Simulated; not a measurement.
# MnRh: one cell, many SCF starts

Wanted: the lowest electronic state of MnRh in this cell. One SCF may end in a higher state, so several starts are tried. The cell (2 atoms) is MnRh in the deposited crystal structure (space group Pm-3m). Source: COD entry 1539007, which need not be the ambient phase.

Computed with an electronic-structure code (DFT r2SCAN, PAW, plane waves, scalar-relativistic, unless a step's input says otherwise).

**1. The structure to begin with**

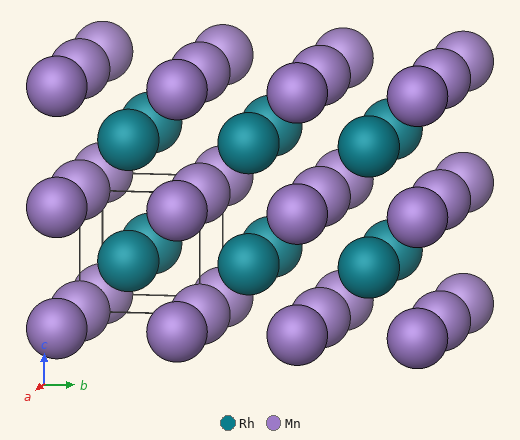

Start, viewed slightly off an axis; rhodium blue, manganese light purple. 2×3×2 cells are drawn. Atoms on the faces are drawn again on the opposite ones.

Coordinates:

```cif
data_structure
_symmetry_space_group_name_H-M 'P 1'
_symmetry_Int_Tables_number 1
_cell_length_a 3.0510
_cell_length_b 3.0510
_cell_length_c 3.0510
_cell_angle_alpha 90.000
_cell_angle_beta 90.000
_cell_angle_gamma 90.000
_cell_volume 28.40
loop_
_atom_site_label
_atom_site_type_symbol
_atom_site_fract_x
_atom_site_fract_y
_atom_site_fract_z
_atom_site_occupancy
Rh1 Rh 0.50000 0.50000 0.50000 1
Mn1 Mn 0.00000 0.00000 0.00000 1
```

Labels such as Mn2 number the atoms in the order of the input file.

First come: parallel moments, plain SCF; opposed moments +-, plain SCF; no spin polarisation; spin on, no moments given (the program may seed its own), plain SCF. What is tried next depends on their ends.

“Plain SCF” means no search for lower states. 

Moments by site are taken inside atomic spheres; the rest lies between them.

**2. Parallel moments, plain SCF**

Input file input.yaml:

```yaml
crystal:
  lattice:
    - [3.051, 0.0, 0.0]
    - [0.0, 3.051, 0.0]
    - [0.0, 0.0, 3.051]
  atoms:
    - { symbol: Rh, position: [0.5, 0.5, 0.5], spin: 1.0 }
    - { symbol: Mn, position: [0.0, 0.0, 0.0], spin: 4.5 }
magnetization:
  spin_polarized: true
hamiltonian:
  xc: r2scan
  pseudopotentials: { kind: paw }
basis:
  ecutwfc: 500
kpoints:
  mp_grid: { grid: [8, 8, 8] }
scf:
  occupations: { method: fermi_dirac, width: 0.1 }
  lower_state_search: "off"
output:
  forces: true
  stress: true
```

Standard output, cut to the lines that bear on the results:

```text
[...]
Pseudopotentials: kind: paw
Pseudopotential: Rh, paw, valence charge 17, recommended cutoff 500 eV (meta_gga), Rh.paw
Pseudopotential: Mn, paw, valence charge 15, recommended cutoff 500 eV (meta_gga), Mn.paw
Functional definition: r2SCAN
[...]
Crystal: 2 atoms, lattice volume = 28.401 Å³
Basis set: ecut = 500 eV, 739 PW (Γ), exchange–correlation on 96×96×96 points (64 copies of the dense FFT grid, shifted against one another)
Bands: 23, of which v1, the nominal top of the filled ones, is band 16 counted from 1 (15 counted from 0)
Symmetry: 48 space group operations
Space group: Pm-3m (ITA 221), of the structure as read, at distance tolerance 3.1e-5 Å
Magnetic group: BNS 221.92 (UNI 1594), of the structure as read, at distance tolerance 3.1e-5 Å
k-points: 35 of 512
[...]
Starting moments: Σ|m| = 5.5 μB on 2 of 2 sites
[...]
SCF iter   1: F=-10314.450406 eV  HF=-10319.910317 eV  |F-HF|=5.46e0  |Δ(HF+E_count)|=         —  Δρ=8.41e-2 (↑8.41e-2 ↓8.36e-2)  dr2=7.28e0  dr2_τ=1.11e-1  dr2_m=5.62e-1  M=4.259 μB ∫|m|=4.272 μB  β_m=0.30  ethr=3.10e-3  ⟨swp⟩=4.8  Hψ=6389  notcnv=0
[...]
spin-set hold released at iteration 7 (site moments contracting): the magnetisation degrees of freedom join the quasi-Newton model from the next iteration; the mixer history was flushed
[...]
SCF iter  16: F=-10320.140261 eV  HF=-10320.140261 eV  |F-HF|=1.15e-7  |Δ(HF+E_count)|=   8.41e-7  Δρ=3.52e-6 (↑3.52e-6 ↓2.78e-6)  dr2=3.63e-9  dr2_τ=1.15e-10  dr2_m=4.03e-10  M=4.309 μB ∫|m|=4.501 μB  ethr=3.11e-11  ⟨swp⟩=3.8  Hψ=4277  notcnv=0
[...]
this state was not tested for a lower state beside it, because the mixer in use, unlike msr1, does not test its closes by its own steps (another_mixer; see scf.mixing.algorithm and scf.lower_state_search)
SCF converged after 16 iterations
Magnetization: 4.3086 μB (18.1543 up, 13.8457 down)
Absolute magnetization: 4.4947 μB (∫|ρ↑−ρ↓|, with the PAW one-centre terms)
Spin contamination: 0.1991 ħ² per cell (⟨S²⟩ above its minimum at these occupations)
Per-site moments (μB) at R_I (Å): [(0.48701347508664017, 1.089925446615358), (3.8022291828455668, 1.089925446615358)]
Free energy (F): -10320.140261 eV
[...]
E sigma→0 (E₀):  -10320.112070 eV
Entropy (-TS):   -0.056381 eV (-28.190 meV/atom)
Fermi energy:    17.962993 eV
[...]
--- Forces (eV/Å), atoms counted from 1 ---
  atom   1  Rh     0.00000000    -0.00000000     0.00000000
  atom   2  Mn    -0.00000000     0.00000000     0.00000000
[...]
--- Stress (GPa, compression-positive) ---
       -3.600549       0.000000       0.000000
       -0.000000      -3.600549       0.000000
        0.000000       0.000000      -3.600549
  P = ⅓ Tr σ = -3.6005 GPa (-36.005 kbar)
```

Run time: 4.5 s. Hardware: 2 threads of an x86-64 CPU, shared host; peak memory 0.46 GiB.

Result: ferromagnetic, site moments Rh1 0.49, Mn2 3.80 μB, total 4.31 μB per cell, no gap on the k-mesh.

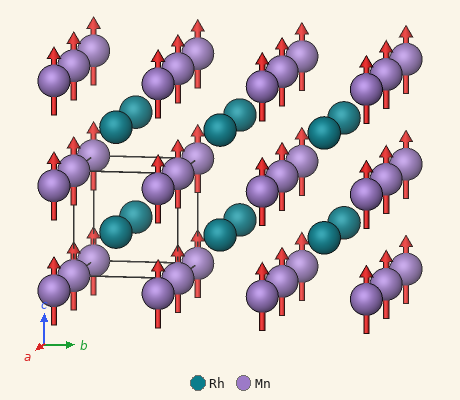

Arrows show the site moments: red and blue are opposite signs, and length grows with size. The axis is drawn upright for the eye.

**3. Opposed moments +-, plain SCF**

input.yaml: that of step 2 with these lines changed.

```diff
@@ -7,3 +7,3 @@
     - { symbol: Rh, position: [0.5, 0.5, 0.5], spin: 1.0 }
-    - { symbol: Mn, position: [0.0, 0.0, 0.0], spin: 4.5 }
+    - { symbol: Mn, position: [0.0, 0.0, 0.0], spin: -4.5 }
 magnetization:
```

Standard output, cut to the lines that bear on the results:

```text
[... 25 lines as in an earlier run ...]
Starting moments: Σ|m| = 5.5 μB on 2 of 2 sites
[... 2 lines as in an earlier run ...]
SCF iter   1: F=-10315.076125 eV  HF=-10319.831080 eV  |F-HF|=4.75e0  |Δ(HF+E_count)|=         —  Δρ=1.17e-1 (↑1.17e-1 ↓2.48e-2)  dr2=6.45e0  dr2_τ=1.31e-1  dr2_m=7.22e-1  M=-3.831 μB ∫|m|=4.102 μB  β_m=0.30  ethr=3.10e-3  ⟨swp⟩=4.8  Hψ=6448  notcnv=0
[...]
spin-set hold released at iteration 9 (site moments contracting): the magnetisation degrees of freedom join the quasi-Newton model from the next iteration; the mixer history was flushed
[...]
SCF iter  20: F=-10320.140261 eV  HF=-10320.140261 eV  |F-HF|=1.11e-8  |Δ(HF+E_count)|=   2.48e-7  Δρ=1.20e-6 (↑9.92e-7 ↓1.20e-6)  dr2=2.24e-10  dr2_τ=7.19e-12  dr2_m=1.61e-10  M=-4.309 μB ∫|m|=4.501 μB  ethr=2.81e-12  ⟨swp⟩=4.0  Hψ=4676  notcnv=0
[...]
[... 1 line as in an earlier run ...]
SCF converged after 20 iterations
Magnetization: -4.3086 μB (13.8457 up, 18.1543 down)
Absolute magnetization: 4.4947 μB (∫|ρ↑−ρ↓|, with the PAW one-centre terms)
Spin contamination: 0.1991 ħ² per cell (⟨S²⟩ above its minimum at these occupations)
Per-site moments (μB) at R_I (Å): [(-0.4870848784015328, 1.089925446615358), (-3.802192539115886, 1.089925446615358)]
Free energy (F): -10320.140261 eV
[...]
E sigma→0 (E₀):  -10320.112071 eV
Entropy (-TS):   -0.056378 eV (-28.189 meV/atom)
Fermi energy:    17.962946 eV
[... 26 lines left out: energy terms, forces, stress ...]
```

It took 5.3 s on 2 threads of an x86-64 CPU, shared host; peak memory 0.43 GiB.

The run ends in the same state as step 2 (ferromagnetic); it took 20 iterations.

**4. No spin polarisation**

input.yaml: that of step 3 with these lines changed.

```diff
@@ -6,6 +6,4 @@
   atoms:
-    - { symbol: Rh, position: [0.5, 0.5, 0.5], spin: 1.0 }
-    - { symbol: Mn, position: [0.0, 0.0, 0.0], spin: -4.5 }
-magnetization:
-  spin_polarized: true
+    - { symbol: Rh, position: [0.5, 0.5, 0.5] }
+    - { symbol: Mn, position: [0.0, 0.0, 0.0] }
 hamiltonian:
```

Standard output, cut to the lines that bear on the results:

```text
[... 12 lines as in an earlier run ...]
Bands: 20, of which v1, the nominal top of the filled ones, is band 16 counted from 1 (15 counted from 0)
[... 10 lines as in an earlier run ...]
[...]
[... 2 lines as in an earlier run ...]
SCF iter   1: F=-10317.384999 eV  HF=-10317.705458 eV  |F-HF|=3.20e-1  |Δ(HF+E_count)|=         —  Δρ=3.36e-2  dr2=3.79e-1  dr2_τ=2.24e-2  ethr=1.77e-3  ⟨swp⟩=4.2  Hψ=2775  notcnv=0
[...]
SCF iter  11: F=-10317.728546 eV  HF=-10317.728546 eV  |F-HF|=8.16e-9  |Δ(HF+E_count)|=  5.75e-10  Δρ=4.95e-6  dr2=8.85e-9  dr2_τ=1.91e-10  ethr=1.20e-10  ⟨swp⟩=2.4  Hψ=2226  notcnv=0
[...]
SCF converged after 11 iterations
Free energy (F): -10317.728546 eV
[...]
E sigma→0 (E₀):  -10317.631019 eV
Entropy (-TS):   -0.195055 eV (-97.527 meV/atom)
Fermi energy:    17.984130 eV
[...]
--- Forces (eV/Å), atoms counted from 1 ---
  atom   1  Rh     0.00000000    -0.00000000     0.00000000
  atom   2  Mn    -0.00000000     0.00000000    -0.00000000
[...]
--- Stress (GPa, compression-positive) ---
      -25.592540       0.000000       0.000000
        0.000000     -25.592540       0.000000
        0.000000       0.000000     -25.592540
  P = ⅓ Tr σ = -25.5925 GPa (-255.925 kbar)
```

Wall time 1.9 s (2 threads of an x86-64 CPU, shared host); peak memory 0.44 GiB.

End: non-magnetic (no spin polarisation), no gap on the k-mesh. It lies 1206 meV/atom above the lowest state so far (step 2).

**5. Spin on, no moments given (the program may seed its own), plain SCF**

input.yaml: that of step 4 with these lines changed.

```diff
@@ -21 +21,3 @@
   stress: true
+magnetization:
+  spin_polarized: true
```

Standard output, cut to the lines that bear on the results:

```text
band count auto-derived: 24 (N_el = 32.0; filled up to band 16; 20 by the electrons, moments and atoms)
[... 12 lines as in an earlier run ...]
Bands: 24, of which v1, the nominal top of the filled ones, is band 16 counted from 1 (15 counted from 0)
[... 10 lines as in an earlier run ...]
[...]
[... 2 lines as in an earlier run ...]
SCF iter   1: F=-10152.167118 eV  HF=-10330.920153 eV  |F-HF|=1.79e2  |Δ(HF+E_count)|=         —  Δρ=3.54e-1 (↑3.54e-1 ↓3.54e-1)  dr2=1.93e2  dr2_τ=1.18e0  dr2_m=0.00e0  M=0.000 μB ∫|m|=0.000 μB  β_m=0.30  ethr=3.10e-3  ⟨swp⟩=4.6  Hψ=3341  notcnv=0  defer=11
[...]
SCF iter  18: F=-10320.140261 eV  HF=-10320.140261 eV  |F-HF|=8.91e-9  |Δ(HF+E_count)|=   5.21e-8  Δρ=7.62e-6 (↑7.62e-6 ↓6.92e-6)  dr2=1.64e-9  dr2_τ=5.13e-10  dr2_m=1.27e-8  M=4.309 μB ∫|m|=4.501 μB  ethr=3.13e-10  ⟨swp⟩=3.0  Hψ=5712  notcnv=0
[...]
SCF converged after 18 iterations
Magnetization: 4.3086 μB (18.1543 up, 13.8457 down)
Absolute magnetization: 4.4948 μB (∫|ρ↑−ρ↓|, with the PAW one-centre terms)
Spin contamination: 0.1991 ħ² per cell (⟨S²⟩ above its minimum at these occupations)
Per-site moments (μB) at R_I (Å): [(0.4871407177143239, 1.089925446615358), (3.8021648866499955, 1.089925446615358)]
Free energy (F): -10320.140261 eV
[...]
E sigma→0 (E₀):  -10320.112072 eV
Entropy (-TS):   -0.056377 eV (-28.188 meV/atom)
Fermi energy:    17.962915 eV
[... 26 lines left out: energy terms, forces, stress ...]
```

It took 4.3 s on 2 threads of an x86-64 CPU, shared host; peak memory 0.45 GiB.

This is the state of step 2 again (ferromagnetic), after 18 iterations.

**6. Parallel moments scaled by 0.2, plain SCF**

input.yaml: that of step 5 with these lines changed.

```diff
@@ -6,4 +6,6 @@
   atoms:
-    - { symbol: Rh, position: [0.5, 0.5, 0.5] }
-    - { symbol: Mn, position: [0.0, 0.0, 0.0] }
+    - { symbol: Rh, position: [0.5, 0.5, 0.5], spin: 0.2 }
+    - { symbol: Mn, position: [0.0, 0.0, 0.0], spin: 0.9 }
+magnetization:
+  spin_polarized: true
 hamiltonian:
@@ -21,3 +23 @@
   stress: true
-magnetization:
-  spin_polarized: true
```

Standard output, cut to the lines that bear on the results:

```text
[... 12 lines as in an earlier run ...]
Bands: 21, of which v1, the nominal top of the filled ones, is band 16 counted from 1 (15 counted from 0)
[... 12 lines as in an earlier run ...]
Starting moments: Σ|m| = 1.1 μB on 2 of 2 sites
[... 2 lines as in an earlier run ...]
SCF iter   1: F=-10297.895306 eV  HF=-10319.709192 eV  |F-HF|=2.18e1  |Δ(HF+E_count)|=         —  Δρ=1.52e-1 (↑1.52e-1 ↓1.08e-1)  dr2=2.46e1  dr2_τ=2.20e-1  dr2_m=6.87e-1  M=1.842 μB ∫|m|=1.844 μB  β_m=1.00  ethr=3.10e-3  ⟨swp⟩=4.3  Hψ=5731  notcnv=0
[...]
spin-set hold released at iteration 5 (site moments contracting): the magnetisation degrees of freedom join the quasi-Newton model from the next iteration; the mixer history was flushed
[...]
SCF iter  16: F=-10320.140261 eV  HF=-10320.140261 eV  |F-HF|=8.52e-8  |Δ(HF+E_count)|=   1.14e-6  Δρ=5.13e-6 (↑4.80e-6 ↓5.13e-6)  dr2=1.88e-8  dr2_τ=3.97e-10  dr2_m=8.22e-10  M=4.309 μB ∫|m|=4.501 μB  ethr=2.20e-10  ⟨swp⟩=4.0  Hψ=4965  notcnv=0
[...]
[... 1 line as in an earlier run ...]
SCF converged after 16 iterations
Magnetization: 4.3087 μB (18.1543 up, 13.8457 down)
Absolute magnetization: 4.4948 μB (∫|ρ↑−ρ↓|, with the PAW one-centre terms)
Spin contamination: 0.1991 ħ² per cell (⟨S²⟩ above its minimum at these occupations)
Per-site moments (μB) at R_I (Å): [(0.4871084619909205, 1.089925446615358), (3.802209376075109, 1.089925446615358)]
Free energy (F): -10320.140261 eV
[...]
E sigma→0 (E₀):  -10320.112072 eV
Entropy (-TS):   -0.056377 eV (-28.188 meV/atom)
Fermi energy:    17.962940 eV
[... 26 lines left out: energy terms, forces, stress ...]
```

Run time: 4.4 s. Hardware: 2 threads of an x86-64 CPU, shared host; peak memory 0.45 GiB.

Nothing new: the 16 iterations lead to the state found in step 2 (ferromagnetic).

**7. Moments +- scaled by 0.65, plain SCF**

input.yaml: that of step 6 with these lines changed.

```diff
@@ -6,4 +6,4 @@
   atoms:
-    - { symbol: Rh, position: [0.5, 0.5, 0.5], spin: 0.2 }
-    - { symbol: Mn, position: [0.0, 0.0, 0.0], spin: 0.9 }
+    - { symbol: Rh, position: [0.5, 0.5, 0.5], spin: 0.65 }
+    - { symbol: Mn, position: [0.0, 0.0, 0.0], spin: -2.93 }
 magnetization:
```

Standard output, cut to the lines that bear on the results:

```text
[... 12 lines as in an earlier run ...]
Bands: 22, of which v1, the nominal top of the filled ones, is band 16 counted from 1 (15 counted from 0)
[... 12 lines as in an earlier run ...]
Starting moments: Σ|m| = 3.58 μB on 2 of 2 sites
[... 2 lines as in an earlier run ...]
SCF iter   1: F=-10309.516567 eV  HF=-10320.108315 eV  |F-HF|=1.06e1  |Δ(HF+E_count)|=         —  Δρ=1.12e-1 (↑1.12e-1 ↓8.66e-2)  dr2=1.25e1  dr2_τ=1.46e-1  dr2_m=5.74e-1  M=-3.206 μB ∫|m|=3.333 μB  β_m=0.30  ethr=3.10e-3  ⟨swp⟩=4.5  Hψ=5994  notcnv=0
[...]
spin-set hold released at iteration 7 (site moments contracting): the magnetisation degrees of freedom join the quasi-Newton model from the next iteration; the mixer history was flushed
[...]
SCF iter  17: F=-10320.140261 eV  HF=-10320.140261 eV  |F-HF|=5.10e-8  |Δ(HF+E_count)|=   1.74e-7  Δρ=1.29e-6 (↑1.18e-6 ↓1.29e-6)  dr2=5.17e-10  dr2_τ=1.41e-11  dr2_m=1.09e-10  M=-4.309 μB ∫|m|=4.501 μB  ethr=1.54e-11  ⟨swp⟩=4.0  Hψ=4211  notcnv=0
[...]
[... 1 line as in an earlier run ...]
SCF converged after 17 iterations
Magnetization: -4.3086 μB (13.8457 up, 18.1543 down)
Absolute magnetization: 4.4947 μB (∫|ρ↑−ρ↓|, with the PAW one-centre terms)
Spin contamination: 0.1991 ħ² per cell (⟨S²⟩ above its minimum at these occupations)
Per-site moments (μB) at R_I (Å): [(-0.4871067026955832, 1.089925446615358), (-3.8021185727184243, 1.089925446615358)]
Free energy (F): -10320.140261 eV
[...]
E sigma→0 (E₀):  -10320.112072 eV
Entropy (-TS):   -0.056378 eV (-28.189 meV/atom)
Fermi energy:    17.962931 eV
[... 26 lines left out: energy terms, forces, stress ...]
```

It took 5 s on 2 threads of an x86-64 CPU, shared host; peak memory 0.45 GiB.

Nothing new: the 17 iterations lead to the state found in step 2 (ferromagnetic).

**8. A moment on one site alone, plain SCF**

input.yaml: that of step 7 with these lines changed.

```diff
@@ -6,4 +6,4 @@
   atoms:
-    - { symbol: Rh, position: [0.5, 0.5, 0.5], spin: 0.65 }
-    - { symbol: Mn, position: [0.0, 0.0, 0.0], spin: -2.93 }
+    - { symbol: Rh, position: [0.5, 0.5, 0.5] }
+    - { symbol: Mn, position: [0.0, 0.0, 0.0], spin: 4.5 }
 magnetization:
```

Standard output, cut to the lines that bear on the results:

```text
[... 25 lines as in an earlier run ...]
Starting moments: Σ|m| = 4.5 μB on 1 of 2 sites
[... 2 lines as in an earlier run ...]
SCF iter   1: F=-10315.532543 eV  HF=-10320.587436 eV  |F-HF|=5.05e0  |Δ(HF+E_count)|=         —  Δρ=8.60e-2 (↑4.83e-2 ↓8.60e-2)  dr2=6.15e0  dr2_τ=6.42e-2  dr2_m=1.62e-1  M=4.045 μB ∫|m|=4.120 μB  β_m=0.30  ethr=3.10e-3  ⟨swp⟩=4.8  Hψ=6418  notcnv=0
[...]
spin-set hold released at iteration 3 (the charge has settled, or the pull on large starting moments outlasts its swing): the magnetisation degrees of freedom join the quasi-Newton model from the next iteration; the mixer history was flushed
[...]
SCF iter  13: F=-10320.140261 eV  HF=-10320.140261 eV  |F-HF|=4.78e-8  |Δ(HF+E_count)|=   7.62e-7  Δρ=2.70e-6 (↑2.39e-6 ↓2.70e-6)  dr2=1.52e-9  dr2_τ=1.20e-10  dr2_m=3.38e-10  M=4.309 μB ∫|m|=4.501 μB  ethr=1.15e-10  ⟨swp⟩=4.0  Hψ=5141  notcnv=0
[...]
[... 1 line as in an earlier run ...]
SCF converged after 13 iterations
Magnetization: 4.3086 μB (18.1543 up, 13.8457 down)
Absolute magnetization: 4.4948 μB (∫|ρ↑−ρ↓|, with the PAW one-centre terms)
Spin contamination: 0.1991 ħ² per cell (⟨S²⟩ above its minimum at these occupations)
Per-site moments (μB) at R_I (Å): [(0.4871161712041646, 1.089925446615358), (3.802198243251639, 1.089925446615358)]
Free energy (F): -10320.140261 eV
[...]
E sigma→0 (E₀):  -10320.112072 eV
Entropy (-TS):   -0.056377 eV (-28.189 meV/atom)
Fermi energy:    17.962925 eV
[... 26 lines left out: energy terms, forces, stress ...]
```

It took 4 s on 2 threads of an x86-64 CPU, shared host; peak memory 0.45 GiB.

This is the state of step 2 again (ferromagnetic), after 13 iterations.

**9. Comparing the starts**

| step | iterations | state | moments of Rh1 Mn2 (μB) | total (μB) | gap (eV) | pressure (GPa) | above lowest (meV/atom) |
| --- | --- | --- | --- | --- | --- | --- | --- |
| 2 | 16 | 1 | 0.49 3.80 | 4.31 | none | -3.6 | 0.0 |
| 3 | 20 | 1 | -0.49 -3.80 | -4.31 | none | -3.6 | 0.0 |
| 4 | 11 | 2 | 0.00 0.00 | 0.00 | none | -25.6 | 1206 |
| 5 | 18 | 1 | 0.49 3.80 | 4.31 | none | -3.6 | 0.0 |
| 6 | 16 | 1 | 0.49 3.80 | 4.31 | none | -3.6 | 0.0 |
| 7 | 17 | 1 | -0.49 -3.80 | -4.31 | none | -3.6 | 0.0 |
| 8 | 13 | 1 | 0.49 3.80 | 4.31 | none | -3.6 | 0.0 |

States are numbered from the lowest. Starts by step: 2 parallel moments, plain SCF; 3 opposed moments +-, plain SCF; 4 no spin polarisation; 5 spin on, no moments given (the program may seed its own), plain SCF; 6 parallel moments scaled by 0.2, plain SCF; 7 moments +- scaled by 0.65, plain SCF; 8 a moment on one site alone, plain SCF.

The 7 runs of this session took 29 s in all, from 1.9 s to 5.3 s each.

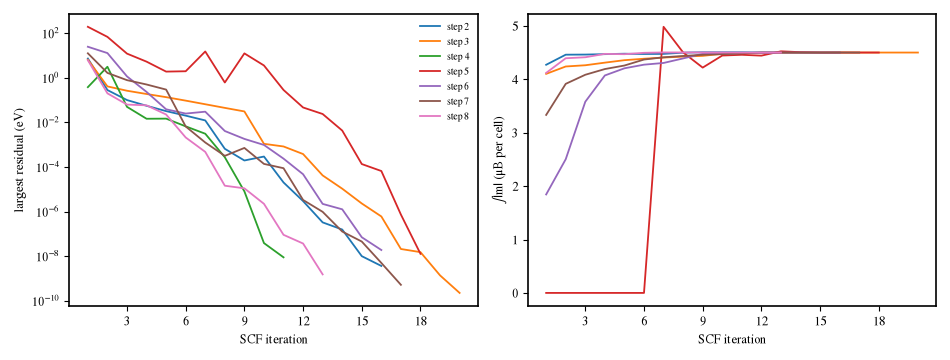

Residual and absolute moment along the iterations.

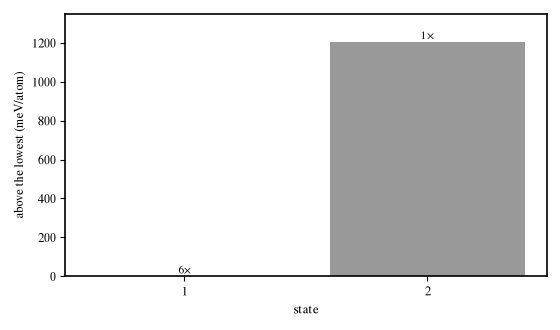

Energy of each distinct state, with the number of starts that reached it (red ferromagnetic, blue opposed moments, grey non-magnetic, green other).

**10. What came out**

| quantity | value |
| --- | --- |
| distinct states | 2 from 7 converged runs |
| lowest state from plain starts | ferromagnetic |
| its moments | Rh1 -0.49, Mn2 -3.80 μB |
| total moment | -4.31 μB per cell |
| gap on the k-mesh | none |
| pressure | -3.6 GPa |
| largest force | 0.000 eV/Å |
| next state | non-magnetic (no spin polarisation), 1206 meV/atom higher |

What this shows: Distinct end states: 2, from 7 converged runs. Switching spin polarisation off costs 1206 meV/atom. The search isn't exhaustive: larger magnetic cells and non-collinear orders weren't tried.
